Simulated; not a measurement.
# Phonon branches of ScAs

ScAs, cubic, space group Fm3̄m (No. 225), a = 5.410 Å. Frequencies computed with PBEsol by linear response on a 4 × 4 × 4 mesh of wavevectors (a plane-wave cutoff of 420 eV and 16 × 16 × 16 k-points), at the computed lattice constants. The density of states beside it is slightly smoothed.

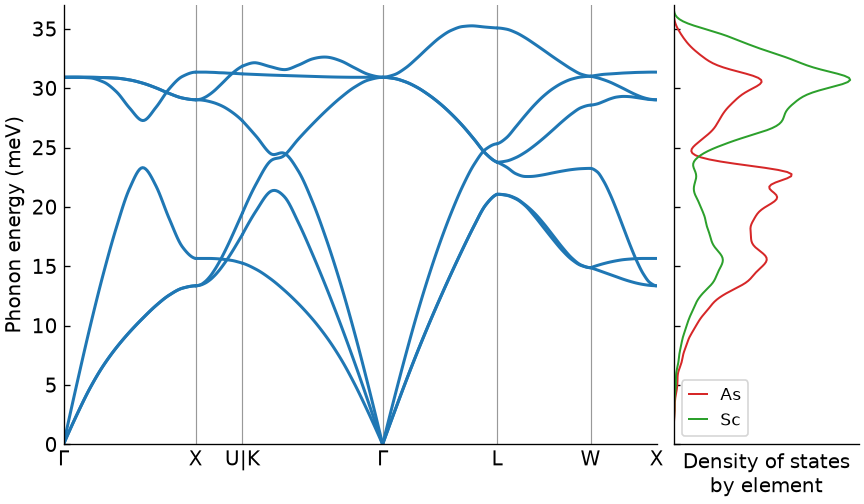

The density of states peaks near 30.7 meV; half of all modes lie below 24.2 meV. The slopes of the acoustic branches next to Γ give speeds of sound towards X of 3.2 km/s for the two transverse waves and 6.6 km/s for the longitudinal one. Along Γ–X, for example, the two lowest branches coincide: they are the transverse acoustic pair, which reaches 13.4 meV at X.

| point | frequencies (meV) |
| --- | --- |
| Γ | 0.0 (3×), 30.9 (3×) |
| X | 13.4 (2×), 15.7, 29.0 (2×), 31.4 |
| U, K | 15.3, 17.7, 19.5, 27.3, 31.2, 31.9 |
| L | 21.1 (2×), 23.8 (2×), 25.3, 35.1 |
| W | 14.9 (2×), 23.2, 28.6, 31.0 (2×) |

Run time: 9.6 min on 4 threads of Arm Neoverse V2, shared host (DFPT phonons, PBEsol, ScAs, 2 atoms, k-mesh 16×16×16, cutoff 420 eV, q-mesh 4×4×4).
